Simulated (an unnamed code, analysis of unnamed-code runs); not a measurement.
# Migration in CdP2 (Pna2_1): V_P hop (3.6 Å), charge +1

How high is the barrier when P changes place in CdP2 (Pna2_1)? The case: V_P hop (3.6 Å), charge +1, in a cell of 72 host atoms with 1 P taken out.

Calculated with the unnamed code; plane-wave PAW DFT, PBEsol; nudged elastic band between two relaxed defect structures at fixed charge in a uniform background.

**1. Starting point**

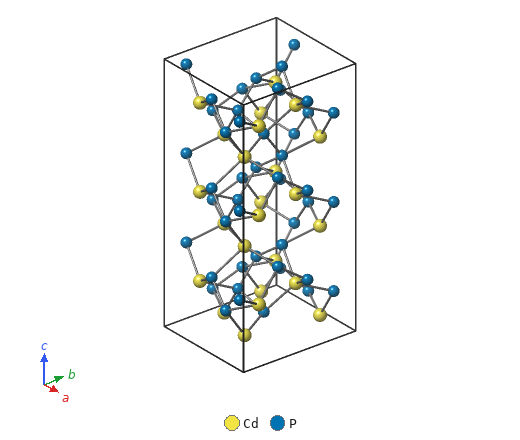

Start, viewed slightly off an axis; cadmium yellow, phosphorus blue.

The cell holds 71 atoms: 24 Cd and 47 P. Cell: a = 11.234 Å, b = 11.234 Å, c = 15.470 Å, α = 90.0°, β = 90.0°, γ = 122.7°. It derives from CdP2 (space group Pna2_1). Nearest the centre at fractional (0.249, 0.250, 0.551): P37 at 1.26 Å, P42 at 1.78 Å, P62 at 2.61 Å, Cd32 at 2.68 Å, P39 at 3.12 Å, Cd30 at 3.34 Å, Cd27 at 3.49 Å, Cd31 at 3.60 Å. The cell carries charge +1.

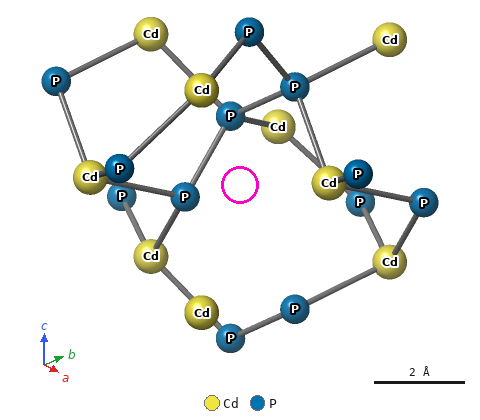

The atoms within 5 Å of the centre. A ring marks the middle of the ideal hop wherever no atom is near it. Bonds to atoms that aren't drawn are left out.

The cell's shortest repeat is 10.8 Å.

**2. Relaxation of the start point, charge +1**

A barrier is counted from a minimum, so both ends are relaxed first. Small random displacements break the symmetry of the ideal sites, so that the defect can distort if it gains by it. The charge of +1 is set by the electron count, and a uniform background keeps the cell neutral.

qp1.start/input.yaml

```yaml
crystal:
  lattice:
    - [9.85872905, 5.38505584, 0.0]
    - [-9.85872905, 5.38505584, 0.0]
    - [0.0, 0.0, 15.46973576]
  atoms:
    - { symbol: Cd, position: [0.37345677, 0.02584606, 0.08246477] }
    - { symbol: Cd, position: [0.87345677, 0.52584606, 0.08246477] }
    - { symbol: Cd, position: [0.12654323, 0.47415394, 0.24913144] }
    - { symbol: Cd, position: [0.62654323, 0.97415394, 0.24913144] }
    - { symbol: Cd, position: [0.47415394, 0.62654323, 0.08246477] }
    - { symbol: Cd, position: [0.97415394, 0.12654323, 0.08246477] }
    - { symbol: Cd, position: [0.02584606, 0.87345677, 0.24913144] }
    - { symbol: Cd, position: [0.52584606, 0.37345677, 0.24913144] }
    - { symbol: P, position: [0.36766131, 0.86131821, 0.19911451] }
    - { symbol: P, position: [0.86766131, 0.36131821, 0.19911451] }
    - { symbol: P, position: [0.13233869, 0.63868179, 0.03244785] }
    - { symbol: P, position: [0.63233869, 0.13868179, 0.03244785] }
    - { symbol: P, position: [0.13868179, 0.13233869, 0.19911451] }
    - { symbol: P, position: [0.63868179, 0.63233869, 0.19911451] }
    - { symbol: P, position: [0.36131821, 0.36766131, 0.03244785] }
    - { symbol: P, position: [0.86131821, 0.86766131, 0.03244785] }
    - { symbol: P, position: [0.34095011, 0.21968677, 0.13418772] }
    - { symbol: P, position: [0.84095011, 0.71968677, 0.13418772] }
    - { symbol: P, position: [0.15904989, 0.28031323, 0.30085438] }
    - { symbol: P, position: [0.65904989, 0.78031323, 0.30085438] }
    - { symbol: P, position: [0.28031323, 0.65904989, 0.13418772] }
    - { symbol: P, position: [0.78031323, 0.15904989, 0.13418772] }
    - { symbol: P, position: [0.21968677, 0.84095011, 0.30085438] }
    - { symbol: P, position: [0.71968677, 0.34095011, 0.30085438] }
    - { symbol: Cd, position: [0.37345677, 0.02584606, 0.4157981] }
    - { symbol: Cd, position: [0.87345677, 0.52584606, 0.4157981] }
    - { symbol: Cd, position: [0.12654323, 0.47415394, 0.58246477] }
    - { symbol: Cd, position: [0.62654323, 0.97415394, 0.58246477] }
    - { symbol: Cd, position: [0.47415394, 0.62654323, 0.4157981] }
    - { symbol: Cd, position: [0.97415394, 0.12654323, 0.4157981] }
    - { symbol: Cd, position: [0.02584606, 0.87345677, 0.58246477] }
    - { symbol: Cd, position: [0.52584606, 0.37345677, 0.58246477] }
    - { symbol: P, position: [0.36766131, 0.86131821, 0.53244785] }
    - { symbol: P, position: [0.86766131, 0.36131821, 0.53244785] }
    - { symbol: P, position: [0.13233869, 0.63868179, 0.36578118] }
    - { symbol: P, position: [0.63233869, 0.13868179, 0.36578118] }
    - { symbol: P, position: [0.13868179, 0.13233869, 0.53244785] }
    - { symbol: P, position: [0.63868179, 0.63233869, 0.53244785] }
    - { symbol: P, position: [0.36131821, 0.36766131, 0.36578118] }
    - { symbol: P, position: [0.86131821, 0.86766131, 0.36578118] }
    - { symbol: P, position: [0.84095011, 0.71968677, 0.46752105] }
    - { symbol: P, position: [0.15904989, 0.28031323, 0.63418772] }
    - { symbol: P, position: [0.65904989, 0.78031323, 0.63418772] }
    - { symbol: P, position: [0.28031323, 0.65904989, 0.46752105] }
    - { symbol: P, position: [0.78031323, 0.15904989, 0.46752105] }
    - { symbol: P, position: [0.21968677, 0.84095011, 0.63418772] }
    - { symbol: P, position: [0.71968677, 0.34095011, 0.63418772] }
    - { symbol: Cd, position: [0.37345677, 0.02584606, 0.74913144] }
    - { symbol: Cd, position: [0.87345677, 0.52584606, 0.74913144] }
    - { symbol: Cd, position: [0.12654323, 0.47415394, 0.9157981] }
    - { symbol: Cd, position: [0.62654323, 0.97415394, 0.9157981] }
    - { symbol: Cd, position: [0.47415394, 0.62654323, 0.74913144] }
    - { symbol: Cd, position: [0.97415394, 0.12654323, 0.74913144] }
    - { symbol: Cd, position: [0.02584606, 0.87345677, 0.9157981] }
    - { symbol: Cd, position: [0.52584606, 0.37345677, 0.9157981] }
    - { symbol: P, position: [0.36766131, 0.86131821, 0.86578118] }
    - { symbol: P, position: [0.86766131, 0.36131821, 0.86578118] }
    - { symbol: P, position: [0.13233869, 0.63868179, 0.69911451] }
    - { symbol: P, position: [0.63233869, 0.13868179, 0.69911451] }
    - { symbol: P, position: [0.13868179, 0.13233869, 0.86578118] }
    - { symbol: P, position: [0.63868179, 0.63233869, 0.86578118] }
    - { symbol: P, position: [0.36131821, 0.36766131, 0.69911451] }
    - { symbol: P, position: [0.86131821, 0.86766131, 0.69911451] }
    - { symbol: P, position: [0.34095011, 0.21968677, 0.80085438] }
    - { symbol: P, position: [0.84095011, 0.71968677, 0.80085438] }
    - { symbol: P, position: [0.15904989, 0.28031323, 0.96752105] }
    - { symbol: P, position: [0.65904989, 0.78031323, 0.96752105] }
    - { symbol: P, position: [0.28031323, 0.65904989, 0.80085438] }
    - { symbol: P, position: [0.78031323, 0.15904989, 0.80085438] }
    - { symbol: P, position: [0.21968677, 0.84095011, 0.96752105] }
    - { symbol: P, position: [0.71968677, 0.34095011, 0.96752105] }
total_charge: 1
basis:
  ecutwfc: 420
  xc_grid: 2
hamiltonian:
  xc: pbesol
kpoints:
  mp_grid: { grid: [1, 1, 1], shift: [0.25, 0.25, 0.25] }
scf:
  occupations: { method: fixed }
  max_iter: 100
output:
  forces: true
relax:
  f_tol: 0.02
  max_steps: 70
  random_displacement: { amplitude: 0.03, seed: 842 }
```

Launch:

```bash
$ dft run input.yaml --threads 32 --pin off --max-ram 84787MiB --backend cuda --events-out ev --progress --plain --runs-dir out --max-vram 78GiB
```

The log of the run:

```text
[... repeated set-up lines and file paths are left out, and long positions are rounded to six places ...]
[...]
Engine: dft, aarch64-unknown-linux-gnu
[...]
Pseudopotential: Cd, paw, valence charge 20, recommended cutoff 420 eV (normal), Cd.paw
Pseudopotential: P, paw, valence charge 5, recommended cutoff 420 eV (normal), P.paw
Functional definition: PBEsol
[...]
Crystal: 71 atoms, lattice volume = 1642.571 Å³
Basis set: ecut = 420 eV, 32099 PW (Γ), exchange–correlation on 160×160×216 points (8 copies of the dense FFT grid, shifted against one another)
Bands: 429, of which v1, the nominal top of the filled ones, is band 357 counted from 1 (356 counted from 0)
[...]
k-points: 1
[...]
SCF iter   2: F=—  HF=-231212.876295 eV  |F-HF|=—  |Δ(HF+E_count)|=   4.94e-1  Δρ=2.53e-3  dr2=2.00e-1  ethr=3.59e-4  ⟨swp⟩=3.0  Hψ=552  notcnv=0  defer=70
[...]
SCF iter   8: F=-231212.845436 eV  HF=-231212.845433 eV  |F-HF|=2.80e-6  |Δ(HF+E_count)|=   3.39e-5  Δρ=1.15e-5  dr2=4.01e-6  ethr=1.40e-9  ⟨swp⟩=5.0  Hψ=1385  notcnv=0
SCF 1 converged in 8 iterations: F = -231212.845436 eV  dr2 = 4.01e-6
[...]
relax step   1: F+E_penalty+E_count = -231212.84543563 eV  Δ(F+E_penalty+E_count) = +0.000e0 eV  max|allowed force component| = 8.433e-1 eV/Å  Δτ_max = 0.0000 Å  (8 SCF iters, dr2 threshold 1.00e-5 eV [...]
[... the SCF cycles and remarks between the steps are left out from here to the last step ...]
relax step   9: F+E_penalty+E_count = -231214.16119829 eV  Δ(F+E_penalty+E_count) = -3.491e-3 eV  max|allowed force component| = 6.745e-2 eV/Å  Δτ_max = 0.1000 Å  (8 SCF iters, accepted)
relax step  10: F+E_penalty+E_count = -231214.16646225 eV  Δ(F+E_penalty+E_count) = -5.264e-3 eV  max|allowed force component| = 4.259e-2 eV/Å  Δτ_max = 0.0230 Å  (6 SCF iters, dr2 threshold 4.24e-7 e [...]
[...]
relax step  15: F+E_penalty+E_count = -231214.18315795 eV  Δ(F+E_penalty+E_count) = -7.452e-4 eV  max|allowed force component| = 5.011e-3 eV/Å  Δτ_max = 0.0072 Å  (5 SCF iters, accepted)
[...]
```

Elapsed: 9 s, on 1 × NVIDIA GB200 with 32 threads of Arm Neoverse V2, shared host; peak memory 1.5 GiB.

The steps of the relaxation:

```
step  energy less that of the first step (eV)  largest force component (eV/Å)
   1                                   0.0000                          0.8433
   2                                  -0.6007                          0.5502
   3                                  -0.8855                          0.5575
   4                                  -1.1701                          0.3790
   5                                  -1.1876                          1.0360
   6                                  -1.2875                          0.2139
   7                                  -1.2600                          0.3155
   8                                  -1.3123                          0.0653
   9                                  -1.3158                          0.0674
  10                                  -1.3210                          0.0426
  11                                  -1.3314                          0.0593
  12                                  -1.3349                          0.0442
  13                                  -1.3369                          0.0225
  14                                  -1.3370                          0.0284
  15                                  -1.3377                          0.0050
```

Relaxation step 7 was tried and not accepted.

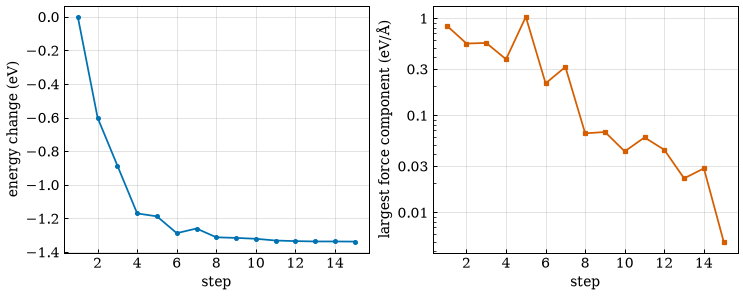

Energy and largest force along the relaxation.

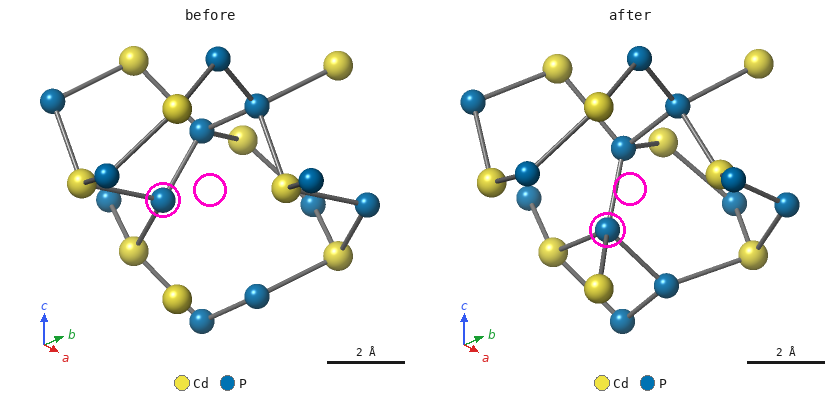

Before and after: the atoms that start within 5 Å of the centre. P37, which moves most, is ringed if it is among them. A ring with no atom in it marks the middle of the ideal hop. Bonds to atoms that aren't drawn are left out.

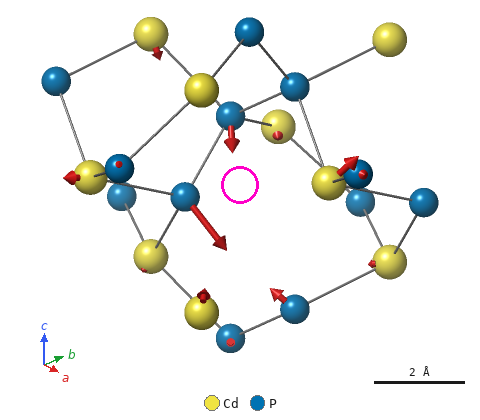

Displacements in the relaxation from the typed sites near the centre, exaggerated, the mean shift taken out; the longest in the cell stands for 1.05 Å. A ring marks the middle of the ideal hop wherever no atom is near it. Bonds to atoms that aren't drawn are left out.

The atoms that moved most (Å, from the sites as typed, ahead of the random displacement, the mean shift of all atoms taken out):

```
atom      dx      dy      dz  length
 P37   0.353   0.666  -0.730   1.049
 P42   0.359   0.060  -0.405   0.545
Cd32   0.048   0.369   0.362   0.520
 P39  -0.047  -0.296   0.234   0.380
Cd31   0.222  -0.266   0.043   0.349
Cd25  -0.242   0.008   0.187   0.306
Cd53   0.072   0.089  -0.221   0.249
 Cd8  -0.066  -0.122   0.148   0.203
```

Neighbours of P42 at the end:

```
atom  distance (Å)
 P62         2.190
 P37         2.294
Cd27         2.588
Cd53         2.725
Cd30         3.643
 P64         3.647
Cd32         3.668
 P39         3.784
```

Among the atoms that came to bonding distance: P39–P37 2.27 Å (from 3.57).

This step gave:

| Property | Result |
| --- | --- |
| free energy | -231214.1832 eV |
| r.m.s. move of the farther half of the atoms | 0.06180 Å |
| largest move from the ideal geometry of this structure, a common shift of the far atoms taken out | 1.088 Å |

The relaxation gained 1.338 eV and ended with a largest force component of 0.0050 eV/Å.

**3. Relaxation of the end point, charge +1**

The end point is relaxed in the same cell and settings, so that the two energies compare. Atoms more than 3.2 Å from the middle of the hop start where the first relaxation left them, the nearer ones on or close to their ideal places, with small random displacements.

qp1.end/input.yaml

```yaml
crystal:
  lattice:
    - [9.85872905, 5.38505584, 0.0]
    - [-9.85872905, 5.38505584, 0.0]
    - [0.0, 0.0, 15.46973576]
  atoms:
    - { symbol: Cd, position: [0.37524022, 0.03048816, 0.08120913] }
    - { symbol: Cd, position: [0.87158222, 0.524431, 0.0811826] }
[... 22 atom lines left out ...]
    - { symbol: Cd, position: [0.3638292, 0.03880701, 0.42689627] }
[... 1 atom line left out ...]
    - { symbol: Cd, position: [0.13848886, 0.46629244, 0.57852367] }
[... 1 atom line left out ...]
    - { symbol: Cd, position: [0.46345407, 0.61305947, 0.41370862] }
    - { symbol: Cd, position: [0.97445685, 0.12264861, 0.41101738] }
    - { symbol: Cd, position: [0.01425627, 0.83747672, 0.58428336] }
    - { symbol: Cd, position: [0.52584606, 0.37345677, 0.58246477] }
[... 4 atom lines left out ...]
    - { symbol: P, position: [0.13868179, 0.13233869, 0.53244785] }
[... 1 atom line left out ...]
    - { symbol: P, position: [0.36131821, 0.36766131, 0.36578118] }
[... 2 atom lines left out ...]
    - { symbol: P, position: [0.339262, 0.220089, 0.467147] }
[... 10 atom lines left out ...]
    - { symbol: Cd, position: [0.98796041, 0.13110834, 0.73384628] }
[... 8 atom lines left out ...]
    - { symbol: P, position: [0.36131821, 0.36766131, 0.69911451] }
[... 1 atom line left out ...]
    - { symbol: P, position: [0.34456471, 0.22187075, 0.79890473] }
[... 6 atom lines left out ...]
    - { symbol: P, position: [0.72180441, 0.33752777, 0.96581315] }
total_charge: 1
basis:
  ecutwfc: 420
  xc_grid: 2
hamiltonian:
  xc: pbesol
kpoints:
  mp_grid: { grid: [1, 1, 1], shift: [0.25, 0.25, 0.25] }
scf:
  occupations: { method: fixed }
  max_iter: 100
output:
  forces: true
relax:
  f_tol: 0.02
  max_steps: 70
  random_displacement: { amplitude: 0.01, seed: 842 }
```

The log of the run:

```text
[...]
Crystal: 71 atoms, lattice volume = 1642.571 Å³
Basis set: ecut = 420 eV, 32099 PW (Γ), exchange–correlation on 160×160×216 points (8 copies of the dense FFT grid, shifted against one another)
Bands: 429, of which v1, the nominal top of the filled ones, is band 357 counted from 1 (356 counted from 0)
[...]
k-points: 1
[...]
SCF iter   2: F=—  HF=-231212.306058 eV  |F-HF|=—  |Δ(HF+E_count)|=   5.19e-1  Δρ=2.58e-3  dr2=2.06e-1  ethr=3.81e-4  ⟨swp⟩=3.0  Hψ=553  notcnv=0  defer=70
[...]
SCF iter   8: F=-231212.274370 eV  HF=-231212.274367 eV  |F-HF|=2.49e-6  |Δ(HF+E_count)|=   3.07e-5  Δρ=1.05e-5  dr2=3.44e-6  ethr=1.40e-9  ⟨swp⟩=5.0  Hψ=1391  notcnv=0
SCF 1 converged in 8 iterations: F = -231212.274370 eV  dr2 = 3.44e-6
[...]
relax step   1: F+E_penalty+E_count = -231212.27436987 eV  Δ(F+E_penalty+E_count) = +0.000e0 eV  max|allowed force component| = 2.318e0 eV/Å  Δτ_max = 0.0000 Å  (8 SCF iters, dr2 threshold 1.00e-5 eV, [...]
[...]
relax step   9: F+E_penalty+E_count = -231214.16763457 eV  Δ(F+E_penalty+E_count) = -2.947e-3 eV  max|allowed force component| = 8.375e-2 eV/Å  Δτ_max = 0.0621 Å  (7 SCF iters, accepted)
[...]
relax step  14: F+E_penalty+E_count = -231214.18994917 eV  Δ(F+E_penalty+E_count) = -2.037e-3 eV  max|allowed force component| = 1.714e-2 eV/Å  Δτ_max = 0.0455 Å  (7 SCF iters, accepted)
[...]
```

Run time: 9.6 s. Hardware: 1 × NVIDIA GB200 with 32 threads; peak memory 1.4 GiB.

The steps of the relaxation:

```
step  energy less that of the first step (eV)  largest force component (eV/Å)
   1                                   0.0000                          2.3182
   2                                  -0.9579                          0.7307
   3                                  -1.3681                          0.3917
   4                                  -1.6845                          0.3390
   5                                  -1.7191                          1.1455
   6                                  -1.8713                          0.1846
   7                                  -1.8502                          0.2452
   8                                  -1.8903                          0.0291
   9                                  -1.8933                          0.0838
  10                                  -1.9028                          0.1319
  11                                  -1.8971                          0.1366
  12                                  -1.9135                          0.0315
  13                                  -1.9086                          0.0784
  14                                  -1.9156                          0.0171
```

Relaxation steps 7, 11, 13 were tried and not accepted.

The atoms that moved most (Å, from the sites as typed, ahead of the random displacement):

```
atom      dx      dy      dz  length
 P62  -0.357  -0.685  -0.739   1.069
Cd53  -0.128  -0.465   0.595   0.766
 P64  -0.366  -0.100  -0.385   0.541
Cd31  -0.240   0.391  -0.049   0.462
Cd25   0.348  -0.029  -0.194   0.399
 P37   0.060   0.291   0.226   0.373
Cd52  -0.239   0.259   0.027   0.353
 P69  -0.239  -0.129   0.073   0.281
```

Neighbours of P42 at the end:

```
atom  distance (Å)
 P37         2.185
 P39         2.201
Cd25         2.520
Cd32         2.569
 P62         3.398
 P19         3.550
Cd30         3.677
 Cd8         3.813
```

Among the atoms that came to bonding distance: P62–P37 2.26 Å (from 3.57).

Read from the output:

| Item | Value |
| --- | --- |
| free energy | -231214.1899 eV |
| r.m.s. move of the farther half of the atoms | 0.07595 Å |
| largest move from the ideal geometry of this structure, a common shift of the far atoms taken out | 1.058 Å |

The relaxation gained 1.916 eV and ended with a largest force component of 0.017 eV/Å. The end lies 0.007 eV below the start.

(Continued in part 2 of 2.)

[Logs are printed without paths, hosts, clocks, repeated set-up lines and the standing remarks that a program may print on its own settings, such as how far it seeks lower states.]

[Hosts, paths, dates, database ids (printed as entryN), source tags and the programs' standing remarks are cut or masked in the printed files.]
